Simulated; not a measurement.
## Hf2Cd: single-point calculation

The run: single-point calculation of Hf2Cd (I4/mmm, 3 atoms in the cell). Method and program: DFT, PBEsol, plane waves, PAW, no spin polarisation.

The structure derives from a Materials Project entry.

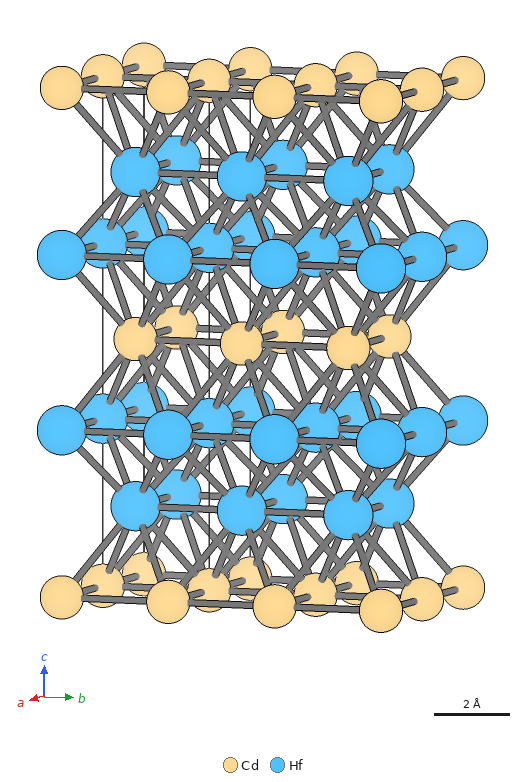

*The structure (ball-and-stick view of the cell 2 times as large as that of the calculation, set on its symmetry axes, repeated 2 × 3 × 1, seen slightly off an axis). An atom can appear more than once, as a periodic image.*

**The input**
```yaml
crystal:
  lattice:
    - [-1.5312453414, 1.5312453414, 6.8832645399]
    - [1.5312453414, -1.5312453414, 6.8832645399]
    - [1.5312453414, 1.5312453414, -6.8832645399]
  atoms:
    - { symbol: Cd, position: [0.0, 0.0, 0.0] }
    - { symbol: Hf, position: [0.67204315, 0.67204315, 0.0] }
    - { symbol: Hf, position: [0.32795685, 0.32795685, 0.0] }
basis:
  ecutwfc: 420
  ecutrho_ratio: 4
kpoints:
  mp_grid: { grid: [16, 16, 16], shift: [0.5, 0.5, 0.5] }
hamiltonian:
  xc: pbesol
scf:
  occupations: { method: gaussian, width: 0.05 }
output:
  forces: true
  stress: true
```

Launch command:
```bash
dft run input.yaml --threads 4 --pin off --max-ram 9216MiB --backend cpu --events-out ev --progress --plain --runs-dir out
```

**What the program printed**
```
basis.fft_grid_basis auto: the FFT boxes are laid along the combinations [[1, 0, 1], [0, 1, 1], [0, 0, 1]] of the cell's own vectors, 3.062, 3.062 and 7.216 Å long. The dense box has 24×24×50 points. Along the cell's own vectors, as sized, it would have 50×50×50, 4.34 times as many. Of the 16 symmetry operations that the crystal satisfies within crystal.symmetry.tolerance (time reversal apart; of a slab, those that keep its plane) the dense box along the cell's own vectors carries 16, and the one as laid loses 12 of those. basis.fft_grid_basis: typed keeps the cell's own vectors: state it where this run's energies or levels are differenced outside the engine with another run's, or held beside a run that keeps those vectors.
Engine: dft, aarch64-unknown-linux-gnu
Pseudopotentials: kind: paw
Pseudopotential: Cd, paw, valence charge 20, recommended cutoff 420 eV (normal), Cd.paw
Pseudopotential: Hf, paw, valence charge 26, recommended cutoff 420 eV (normal), Hf.paw
Functional definition: PBEsol
  exchange = pbesol_x
  correlation = pbesol_c
Crystal: 3 atoms, lattice volume = 64.557 Å³
Basis set: ecut = 420 eV, 1243 PW (Γ), FFT grids on a1+a3, a2+a3, a3, exchange–correlation on 48×48×100 points (8 copies of the dense FFT grid, shifted against one another)
Bands: 42, of which v1, the nominal top of the filled ones, is band 36 counted from 1 (35 counted from 0)
Symmetry: 16 space group operations
Space group: I4/mmm (ITA 139), of the structure as read, at distance tolerance 4.0e-5 Å
k-points: 344 of 4096
Non-local potential: Cd, projectors of the file, l = 0: 3, l = 1: 2, l = 2: 2, l = 3: 1
Non-local potential: Hf, projectors of the file, l = 0: 3, l = 1: 2, l = 2: 2, l = 3: 3
PAW form: soft (Blöchl's): semilocal exchange-correlation on the pseudo side does not see the compensation charge
PAW frozen core: Cd, regenerated for the run's functional, and the local potential with it (the file was generated under x = pbe(κ = 0.804, μ = 0.2195149727645171), c = pbe(β = 0.06672455060314922))
PAW frozen core: Hf, regenerated for the run's functional, and the local potential with it (the file was generated under x = pbe(κ = 0.804, μ = 0.2195149727645171), c = pbe(β = 0.06672455060314922))
PAW one-centre angular grid: Cd, 590 points (default); XC on 64 Gauss nodes
PAW one-centre angular grid: Hf, 590 points (default); XC on 64 Gauss nodes
Initial density: superposition of atomic densities (neutral atoms: chi_scale 0, normalization atom), corrected by the library's trained network
Initial wavefunctions: pseudopotential atomic-orbital guess
Functional: x = pbesol(κ = 0.804, μ = 0.12345679012345678), c = pbesol(β = 0.046)
SCF iter   1: F=—  HF=-39380.431871 eV  |F-HF|=—  |Δ(HF+E_count)|=         —  Δρ=6.57e-3  dr2=4.77e-2  ethr=1.77e-3  ⟨swp⟩=5.4  Hψ=43900  notcnv=0  defer=16
preconditioner: auto → Kerker (q_TF=auto, 2.778 Å⁻¹)  [metal: Δε(μ)=0.012 eV  Ē_g=15.760 eV  σ=0.050 eV  W_gap=0.14  n_scr=22 (ndim 8)  ℏωp=35.8 eV  f_vac=0.000  D(μ)=1.41/eV (n_scr^D=4)]
SCF iter   2: F=—  HF=-39380.426313 eV  |F-HF|=—  |Δ(HF+E_count)|=   5.56e-3  Δρ=3.16e-3  dr2=1.57e-2  ethr=6.62e-5  ⟨swp⟩=2.0  Hψ=20946  notcnv=0  defer=124
SCF iter   3: F=—  HF=-39380.424562 eV  |F-HF|=—  |Δ(HF+E_count)|=   1.75e-3  Δρ=9.54e-4  dr2=2.18e-3  ethr=2.18e-5  ⟨swp⟩=2.0  Hψ=16680  notcnv=0  defer=124
SCF iter   4: F=—  HF=-39380.424268 eV  |F-HF|=—  |Δ(HF+E_count)|=   2.95e-4  Δρ=2.54e-4  dr2=8.32e-5  ethr=3.03e-6  ⟨swp⟩=2.0  Hψ=15734  notcnv=0  defer=124
SCF iter   5: F=—  HF=-39380.424260 eV  |F-HF|=—  |Δ(HF+E_count)|=   7.38e-6  Δρ=8.62e-5  dr2=1.02e-5  ethr=1.16e-7  ⟨swp⟩=2.0  Hψ=22346  notcnv=0  defer=124
SCF iter   6: F=—  HF=-39380.424255 eV  |F-HF|=—  |Δ(HF+E_count)|=   5.47e-6  Δρ=5.41e-5  dr2=2.59e-6  ethr=1.42e-8  ⟨swp⟩=2.0  Hψ=25044  notcnv=0  defer=124
SCF iter   7: F=—  HF=-39380.424254 eV  |F-HF|=—  |Δ(HF+E_count)|=   1.34e-6  Δρ=1.76e-5  dr2=3.75e-7  ethr=3.60e-9  ⟨swp⟩=2.0  Hψ=25027  notcnv=0  defer=124
SCF iter   8: F=-39380.424253 eV  HF=-39380.424253 eV  |F-HF|=4.77e-9  |Δ(HF+E_count)|=   1.97e-7  Δρ=3.46e-6  dr2=1.30e-8  ethr=1.39e-10  ⟨swp⟩=5.0  Hψ=59573  notcnv=0
SCF 1 converged in 8 iterations: F = -39380.424253 eV  dr2 = 1.30e-8
  greatest PAW one-centre occupation: 1.000 electrons in one spin orbital (limit 2), on the Cd atom at site 0 (counted from 0), in its partial waves of l = 0
```

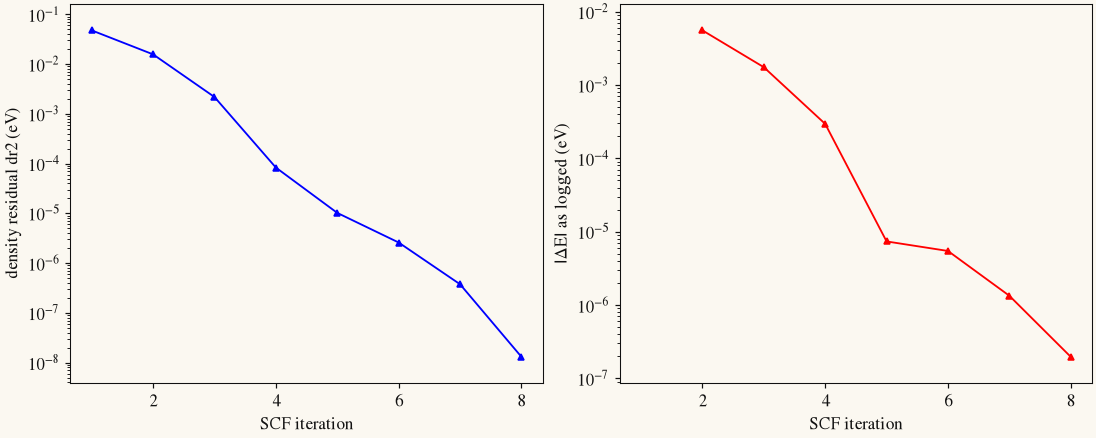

*Convergence of the self-consistent field: density residual dr2 and size of the energy change against the SCF iteration.*

The residual falls at every step.

```
SCF converged after 8 iterations
Free energy (F): -39380.424253 eV
Harris-Foulkes:  -39380.424253 eV  (|F-HF|=4.77e-9)
Internal energy: -39380.422666 eV  (E = F + TS)
E sigma→0 (E₀):  -39380.423460 eV
Entropy (-TS):   -0.001588 eV (-0.529 meV/atom)
Fermi energy:    18.371106 eV
--- Per-component energies (eV) ---
  E_band       = -311.764685
  E_kinetic    = 1353.972566
  E_local      = -13282.854290  (includes V_loc(G=0)·N_el)
  E_nonlocal   = -2443.210625
  E_hartree    = 6256.164888
  E_xc         = -772.106818
  E_vxc        = -754.521200  (∫ρ·V_xc dr)
  E_paw        = -17625.871315  (= ΣΔE_a)
  E_vpaw       = 2302.523250  (= ΣTr[D̂ρ^β])
  E_aug_tail   = 0.000009  (compensation charges beyond the density's cutoff)
  E_ewald      = -12869.361222
  E_core_change = 2.844143  (= ΣΔE_core)
  E_smearing   = -0.001588  (= −TS)
  E_closure    = -0.000000  (closes the sum)
  Σ components = -39380.424253   (vs F -39380.424253, Δ=0.00e0)
--- Forces (eV/Å), atoms counted from 1 ---
  atom   1  Cd     0.00000000    -0.00000000     0.00000000
  atom   2  Hf     0.00000000    -0.00000000     0.01691272
  atom   3  Hf    -0.00000000     0.00000000    -0.01691272
  max |Σ_I F_I| component: 3.47e-18 eV/Å
--- Stress (GPa, compression-positive) ---
       -2.389062       0.000000       0.000000
        0.000000      -2.389062      -0.000000
        0.000000      -0.000000      -2.804469
  P = ⅓ Tr σ = -2.5275 GPa (-25.275 kbar)
```

**Results in brief**

- outcome: converged
- space group (tolerance 0.01 Å): I4/mmm (139)
- electrons treated: 72
- free energy: −39380.4243 eV
- Fermi energy: 18.371 eV
- pressure: −2.53 GPa
- largest force (length of the vector): 0.017 eV/Å
- hardware: 4 threads of Arm Neoverse V1, 24 GiB of memory available, shared host
- wall time: 12 s (CPU time 45 s)
- peak memory: 0.85 GiB

Settings chosen away from the usual ones: kpoints.mp_grid.shift = [0.5, 0.5, 0.5]. Spin–orbit coupling is left out, which matters for Hf.
